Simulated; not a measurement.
Run report: BN, single-point calculation (part 1 of 3)

- system: BN (slab, 16 atoms in the cell)
- method: DFT PBE, scalar-relativistic, plane waves, PAW, spin-polarised

The structure derives from a Materials Project entry. It belongs to a series of runs on one base structure; here: the slab alone at its places under the adsorbate. Figures and captions count atoms from 1; the log counts them from 0 in places.

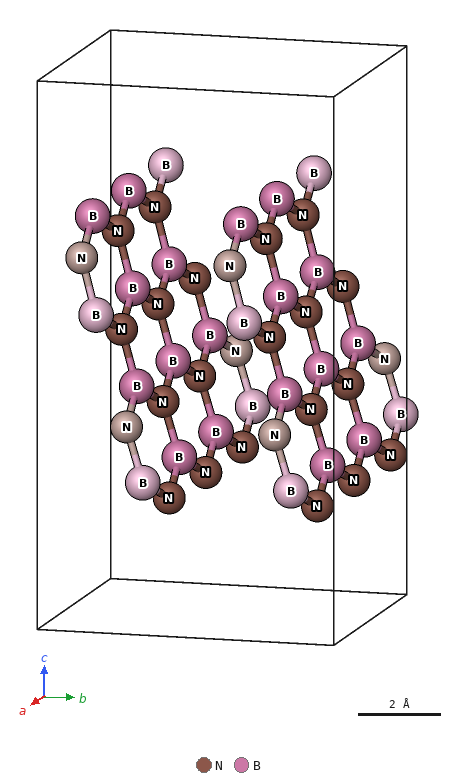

The structure (ball-and-stick view of the 1 × 2 repeat of the cell, with the vacuum cut short, seen slightly off an axis; neighbours outside the cell are drawn fainter).

### Input file
```yaml
crystal:
  lattice:
    - [5.0034125, 0.0, 0.0]
    - [-0.62620578, 3.65946471, 0.0]
    - [0.0, 0.0, 26.8608573181]
  atoms:
    - { symbol: "N", position: [0.485584615, 0.88306948, 0.3350600427], spin: -0.48 }
    - { symbol: "N", position: [0.985584615, 0.88306948, 0.3350600427], spin: -0.48 }
    - { symbol: B, position: [0.22832164, 0.82459166, 0.3607556096] }
    - { symbol: B, position: [0.72832164, 0.82459166, 0.3607556096] }
    - { symbol: "N", position: [0.213943795, 0.70766967, 0.4121319481] }
    - { symbol: "N", position: [0.713943795, 0.70766967, 0.4121319481] }
    - { symbol: B, position: [0.456680825, 0.64919185, 0.437827515] }
    - { symbol: B, position: [0.956680825, 0.64919185, 0.437827515] }
    - { symbol: "N", position: [0.444099206, 0.5396663107, 0.4904467044] }
    - { symbol: "N", position: [0.9424691637, 0.5400778812, 0.49046028] }
    - { symbol: B, position: [0.1869538232, 0.4893180886, 0.5154476699] }
    - { symbol: B, position: [0.6867950816, 0.4883245318, 0.5164977047] }
    - { symbol: "N", position: [0.1743314046, 0.3861434276, 0.5683596209] }
    - { symbol: "N", position: [0.674054518, 0.3841324894, 0.5698819297] }
    - { symbol: B, position: [0.4177950857, 0.329485913, 0.5949454681] }
    - { symbol: B, position: [0.9172249404, 0.3324666157, 0.5951488896] }
basis:
  ecutwfc: 420.0
  fft_grid_basis: typed
kpoints:
  mp_grid: { grid: [5, 7, 1] }
hamiltonian:
  xc: pbe
  pseudopotentials: { kind: paw }
scf:
  occupations: { method: gaussian, width: 0.05 }
output:
  forces: true
  eigenvalues: true
  populations: true
  write_density: true
  volumetric_format: npy
efield:
  axis: 3
  dipole_correction: true
  ramp_width: 0.04
magnetization:
  spin_polarized: true
```

Run on 2 threads of AMD EPYC (Zen 3), 32 GiB of memory available, shared host.

Launch command:
```bash
dft run input.yaml --threads 2 --pin off --max-ram 4423MiB --backend cpu --events-out ev --progress --plain --runs-dir out
```

### Log
```
Engine: dft, x86_64-unknown-linux-gnu
Pseudopotentials: kind: paw
Pseudopotential: N, paw, valence charge 5, recommended cutoff 420 eV (normal), N.paw
Pseudopotential: B, paw, valence charge 3, recommended cutoff 420 eV (normal), B.paw
Functional definition: PBE
  parameter kappa = 0.804
  parameter beta = 0.06672455060314922
  exchange = pbe_x(kappa = kappa, mu = beta*pi^2/3)
  correlation = pbe_c(beta = beta)
Crystal: 16 atoms, lattice volume = 491.817 Å³
Basis set: ecut = 420 eV, 9619 PW (Γ), exchange–correlation on 72×50×360 points (8 copies of the dense FFT grid, shifted against one another)
Bands: 49, of which v1, the nominal top of the filled ones, is band 32 counted from 1 (31 counted from 0)
Symmetry: 1 space group operations
k-points: 18 of 35 (time reversal used)
Non-local potential: N, projectors of the file, l = 0: 2, l = 1: 2, l = 2: 1
Non-local potential: B, projectors of the file, l = 0: 2, l = 1: 2, l = 2: 1
PAW form: soft (Blöchl's): semilocal exchange-correlation on the pseudo side does not see the compensation charge
PAW one-centre angular grid: N, 110 points (default); XC on 64 Gauss nodes
PAW one-centre angular grid: B, 110 points (default); XC on 64 Gauss nodes
Initial density: superposition of atomic densities (neutral atoms: chi_scale 0, normalization atom)
Starting moments: Σ|m| = 0.96 μB on 2 of 16 sites
Initial wavefunctions: pseudopotential atomic-orbital guess
Functional: x = pbe(κ = 0.804, μ = 0.2195149727645171), c = pbe(β = 0.06672455060314922)
```

Time and hardware: the PBE single point behind this (16 atoms in its input) needed 2 min of wall time on 2 threads of AMD EPYC 7R43 (Zen 3). The machine was shared, so the time is rough. The program was a development build.
